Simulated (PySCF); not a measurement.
**Run report: LaTe, single-point calculation**

The run: single-point calculation of LaTe (Fm-3m, 2 atoms in the cell). Method and program: Kohn-Sham DFT of a periodic cell in Gaussian orbitals, PBE, DZVP-MOLOPT-SR/GTH-PBE, no spin polarisation (PySCF 2.14.0).

The structure derives from an entry of the Crystallography Open Database. Its volume is 1.04 times that of the source entry. It belongs to a series of runs on one base structure; here: volume scaled by 1.04.

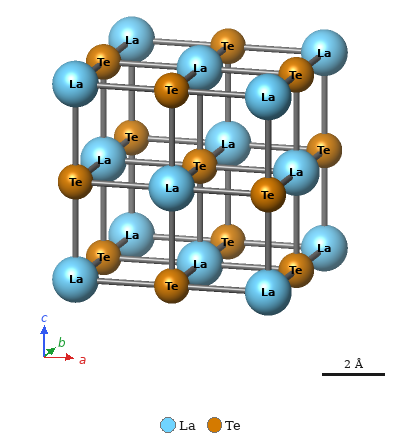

*The input geometry (ball-and-stick view of the cell 4 times as large as that of the calculation, set on its symmetry axes, seen at an oblique angle).*

Near neighbours in the crystal (not all of them lie inside the picture): La has 6 Te at 3.26 Å; Te has 6 La at 3.26 Å.

The input
```python
import json
import numpy as np
from pyscf.pbc import gto, scf, dft, df

cell = gto.Cell()
cell.a = '''
  0.0000000000    3.2603469615    3.2603469615
  3.2603469615    0.0000000000    3.2603469615
  3.2603469615    3.2603469615    0.0000000000'''
cell.atom = '''
La   0.0000000000    0.0000000000    0.0000000000
Te   3.2603469615    3.2603469615    3.2603469615'''
cell.unit = 'A'
cell.basis = {'La': 'DZVP-MOLOPT-SR-GTH-q11', 'Te': 'DZVP-MOLOPT-SR-GTH-q6'}
cell.pseudo = {'La': 'GTH-PBE-q11', 'Te': 'GTH-PBE-q6'}
cell.ke_cutoff = 60  # hartree
cell.exp_to_discard = 0.05
cell.precision = 1e-08
cell.space_group_symmetry = True
cell.symmorphic = False
cell.max_memory = 4900  # MB
cell.verbose = 4
cell.build()

res = {}
kpts = cell.make_kpts([4, 4, 4], space_group_symmetry=True, time_reversal_symmetry=True)
cell.space_group_symmetry = False  # the mesh holds the operations; no search on the supercells of the integral code
mf = dft.KRKS(cell, kpts, xc='pbe')
mf = mf.multigrid_numint()
mf = mf.smearing(sigma=0.00183747, method='fermi')  # hartree
mf.conv_tol = 1e-07
mf.max_cycle = 60

mf.kernel()
res.update(converged=bool(mf.converged), e_tot=mf.e_tot, nelec=cell.nelectron, nao=cell.nao, mesh=list(map(int, cell.mesh)), a=cell.lattice_vectors().tolist(), coords=cell.atom_coords().tolist(),
           mo_energy=[np.real(x).tolist() for x in mf.mo_energy], mo_occ=[np.real(x).tolist() for x in mf.mo_occ])
res.update(e_free=mf.e_free, e_zero=mf.e_zero)
res.update(kpts=kpts.kpts_scaled_ibz.tolist(), weights=kpts.weights_ibz.tolist())
res['parts'] = {k: float(np.real(v)) for k, v in mf.scf_summary.items() if np.isscalar(v)}
json.dump(res, open('results.json', 'w'))
if not mf.converged:
    raise SystemExit('SCF not converged')

print('levels (eV)')
for i, kp in enumerate(res['kpts'][:40]):
    print('k %7.4f %7.4f %7.4f  ' % tuple(kp), ' '.join('%.3f' % (x * 27.211386) for x in res['mo_energy'][i][:14]))

mf = mf.to_khf()  # unfold to the whole mesh
kpts = mf.kpts
# Mulliken populations
dm, s = np.asarray(mf.make_rdm1()), np.asarray(mf.get_ovlp())
sites = cell.aoslice_by_atom()[:, 2:]
tot = np.einsum('kij,kji->i', dm, s).real / len(kpts)
res['mulliken'] = [cell.atom_charge(i) - tot[a0:a1].sum() for i, (a0, a1) in enumerate(sites)]
print('Mulliken charges', np.round(res['mulliken'], 5))
res['done'] = True
json.dump(res, open('results.json', 'w'))
```

Machine: 2 threads of Arm Neoverse V2, 128 GiB of memory available, shared host.

Command:
```bash
OMP_NUM_THREADS=2 python -u run.py > log
```

The program's output
```
UserWarning: Electron number 17 and spin 0 are not consistent in cell

  warnings.warn('Electron number %d and spin %d are not consistent '
Discarded 4 diffused primitive functions, 0 contracted functions

PySCF version 2.14.0

[INPUT] verbose = 4
[INPUT] num. atoms = 2
[INPUT] num. electrons = 17
[INPUT] charge = 0
[INPUT] spin (= nelec alpha-beta = 2S) = 0
[INPUT] symmetry False subgroup None
[INPUT] Mole.unit = A
[INPUT] Symbol           X                Y                Z      unit          X                Y                Z       unit  Magmom
[INPUT]  1 La     0.000000000000   0.000000000000   0.000000000000 AA    0.000000000000   0.000000000000   0.000000000000 Bohr   0.0
[INPUT]  2 Te     3.260346961500   3.260346961500   3.260346961500 AA    6.161162828293   6.161162828293   6.161162828293 Bohr   0.0

nuclear repulsion = -35.0448491017658
number of shells = 7
number of NR pGTOs = 141
number of NR cGTOs = 39
basis = {'La': 'DZVP-MOLOPT-SR-GTH-q11', 'Te': 'DZVP-MOLOPT-SR-GTH-q6'}
ecp = {}
lattice vectors  a1 [0.000000000, 6.161162828, 6.161162828]
                 a2 [6.161162828, 0.000000000, 6.161162828]
                 a3 [6.161162828, 6.161162828, 0.000000000]
dimension = 3
low_dim_ft_type = None
Cell volume = 467.755
exp_to_discard = 0.05
rcut = 27.29413261397416 (nimgs = [4 4 4])
precision = 1e-08
pseudo = {'La': 'GTH-PBE-q11', 'Te': 'GTH-PBE-q6'}
ke_cutoff = 60
    = [33 33 33] mesh (35937 PWs)
[Cell] Point group symbol:  m-3m
time reversal: False
k-points in IBZ                         weights
  0:  0.000000,  0.000000,  0.000000    1/64
  1:  0.500000,  0.500000,  0.000000    3/64
  2:  0.500000,  0.500000,  0.500000    4/64
  3:  0.750000,  0.500000,  0.250000    6/64
  4:  0.750000,  0.750000,  0.000000    6/64
  5:  0.750000,  0.750000,  0.250000    24/64
  6:  0.750000,  0.750000,  0.500000    12/64
  7:  0.750000,  0.750000,  0.750000    8/64

******** <class 'pyscf.pbc.scf.smearing.SmearingKsymAdaptedKRKS'> ********
method = SmearingKsymAdaptedKRKS
initial guess = minao
damping factor = 0
level_shift factor = 0
DIIS = <class 'pyscf.scf.diis.CDIIS'>
diis_start_cycle = 1
diis_space = 8
diis_damp = 0
SCF conv_tol = 1e-07
SCF conv_tol_grad = None
SCF max_cycles = 60
direct_scf = True
direct_scf_tol = 1e-13

******** PBC SCF flags ********
N kpts (BZ) = 64
N kpts (IBZ) = 8
Exchange divergence treatment (exxdiv) = ewald
    madelung (= occupied orbital energy shift) = 0.09301941455474272
    Total energy shift due to Ewald probe charge = -1/2 * Nelec*madelung = -0.790665023715
DF object = <pyscf.pbc.df.fft.FFTDF object>
XC functionals = pbe
small_rho_cutoff = 0
Uniform grid, mesh = [33 33 33]
Set gradient conv threshold to 0.000316228
nelec by numeric integration = 17.000000000000313
init E= -36.5408304359742
    sigma = 0.00183747  Optimized mu = -0.169024779721  entropy = 1.72598793557
nelec by numeric integration = 16.99999999999205
    Total E(T) = -24.158267165903  Free energy = -24.1614386169549  E0 = -24.1598528914289
cycle= 1 E= -24.158267165903  delta_E= 12.4  |g|= 10.8  |ddm|= 25.6
    sigma = 0.00183747  Optimized mu = 0.36158244899  entropy = 0.419047813607
nelec by numeric integration = 17.000000000039226
    Total E(T) = -20.5128373426505  Free energy = -20.5136073304366  E0 = -20.5132223365436
cycle= 2 E= -20.5128373426505  delta_E= 3.65  |g|= 13.4  |ddm|= 32.6
    sigma = 0.00183747  Optimized mu = 0.42532114404  entropy = 0.544822212153
nelec by numeric integration = 17.000000000023128
    Total E(T) = -39.424550455792  Free energy = -39.4255515502621  E0 = -39.4250510030271
cycle= 3 E= -39.424550455792  delta_E= -18.9  |g|= 1.83  |ddm|= 25.8
    sigma = 0.00183747  Optimized mu = 0.390010310657  entropy = 0.143459104305
nelec by numeric integration = 16.999999999988134
    Total E(T) = -39.7295400196131  Free energy = -39.7298036214135  E0 = -39.7296718205133
cycle= 4 E= -39.7295400196131  delta_E= -0.305  |g|= 2.05  |ddm|=   11
    sigma = 0.00183747  Optimized mu = 0.386686249612  entropy = 0.150497681087
nelec by numeric integration = 16.999999999986876
    Total E(T) = -39.833766000669  Free energy = -39.8340425356431  E0 = -39.8339042681561
cycle= 5 E= -39.833766000669  delta_E= -0.104  |g|= 1.59  |ddm|= 2.02
    sigma = 0.00183747  Optimized mu = 0.378227511583  entropy = 0.186169202174
nelec by numeric integration = 16.99999999999122
    Total E(T) = -39.8898241726374  Free energy = -39.8901662529613  E0 = -39.8899952127993
cycle= 6 E= -39.8898241726374  delta_E= -0.0561  |g|= 1.09  |ddm|= 0.911
    sigma = 0.00183747  Optimized mu = 0.362616213561  entropy = 0.305083857428
nelec by numeric integration = 16.99999999999317
    Total E(T) = -39.9468359486174  Free energy = -39.9473965310529  E0 = -39.9471162398352
cycle= 7 E= -39.9468359486174  delta_E= -0.057  |g|= 0.0812  |ddm|= 2.21
    sigma = 0.00183747  Optimized mu = 0.36079505644  entropy = 0.315653303699
nelec by numeric integration = 16.99999999999278
    Total E(T) = -39.947233064586  Free energy = -39.9478130680619  E0 = -39.947523066324
cycle= 8 E= -39.947233064586  delta_E= -0.000397  |g|= 0.0043  |ddm|= 0.221
    sigma = 0.00183747  Optimized mu = 0.360880784824  entropy = 0.315192995379
nelec by numeric integration = 16.99999999999282
    Total E(T) = -39.9472348530986  Free energy = -39.9478140107718  E0 = -39.9475244319352
cycle= 9 E= -39.9472348530986  delta_E= -1.79e-06  |g|= 9.5e-05  |ddm|= 0.0107
    sigma = 0.00183747  Optimized mu = 0.360877833478  entropy = 0.315207329772
nelec by numeric integration = 16.99999999999281
    Total E(T) = -39.9472348274782  Free energy = -39.9478140114905  E0 = -39.9475244194843
cycle= 10 E= -39.9472348274782  delta_E= 2.56e-08  |g|= 5.29e-07  |ddm|= 0.000293
    sigma = 0.00183747  Optimized mu = 0.360877825361  entropy = 0.315207054891
```

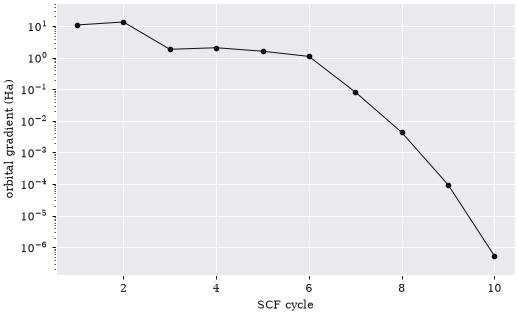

*Convergence of the self-consistent field: orbital gradient against the SCF cycle.*

The residual falls almost steadily, with no more than small rises.

```
nelec by numeric integration = 16.999999999992813
    Total E(T) = -39.9472348279832  Free energy = -39.9478140114904  E0 = -39.9475244197368
Extra cycle  E= -39.9472348279832  delta_E= -5.05e-10  |g|= 6.69e-07  |ddm|= 4.53e-06
converged SCF energy = -39.9472348279832
levels (eV)
k  0.0000  0.0000  0.0000   -24.913 -7.727 -7.727 -7.727 -2.253 7.671 7.671 7.671 9.821 9.821 9.821 10.413 10.413 13.212
k  0.5000  0.5000  0.0000   -24.892 -7.962 -7.821 -7.821 -1.941 6.187 7.185 7.186 8.310 11.345 12.709 12.709 13.025 13.640
k  0.5000  0.5000  0.5000   -24.898 -8.093 -7.744 -7.744 -1.319 4.734 6.066 6.066 11.964 11.964 11.983 12.190 13.202 13.202
k  0.7500  0.5000  0.2500   -24.892 -7.892 -7.892 -7.855 -1.706 5.941 6.367 6.367 10.655 10.655 12.205 12.431 12.721 13.824
k  0.7500  0.7500  0.0000   -24.903 -7.882 -7.774 -7.774 -1.870 5.648 7.227 7.227 8.924 10.817 11.625 11.626 11.697 13.902
k  0.7500  0.7500  0.2500   -24.895 -7.992 -7.824 -7.783 -1.637 5.541 6.274 6.551 9.712 12.217 12.284 12.602 12.906 13.639
k  0.7500  0.7500  0.5000   -24.898 -7.984 -7.833 -7.744 -1.554 5.235 6.172 6.549 11.007 11.101 11.577 11.992 13.055 14.016
k  0.7500  0.7500  0.7500   -24.906 -7.919 -7.735 -7.735 -1.807 5.890 6.662 6.662 10.323 10.593 10.593 12.277 12.277 13.783
Mulliken charges [ 0.37373 -0.37373]
```

Results in brief

```csv
quantity,value
outcome,converged
space group (tolerance 0.01 Å),Fm-3m (225)
electrons treated,17
free energy,−1087.0354 eV
total energy,−1087.0196 eV
Fermi energy,9.820 eV
gap on the k-point mesh,none (metallic)
wall time,2.2 min (CPU time 4.3 min)
peak memory,1.3 GiB
```

Notes

Points of doubt noted for this run: coarse mesh; diffuse functions discarded in a metal.
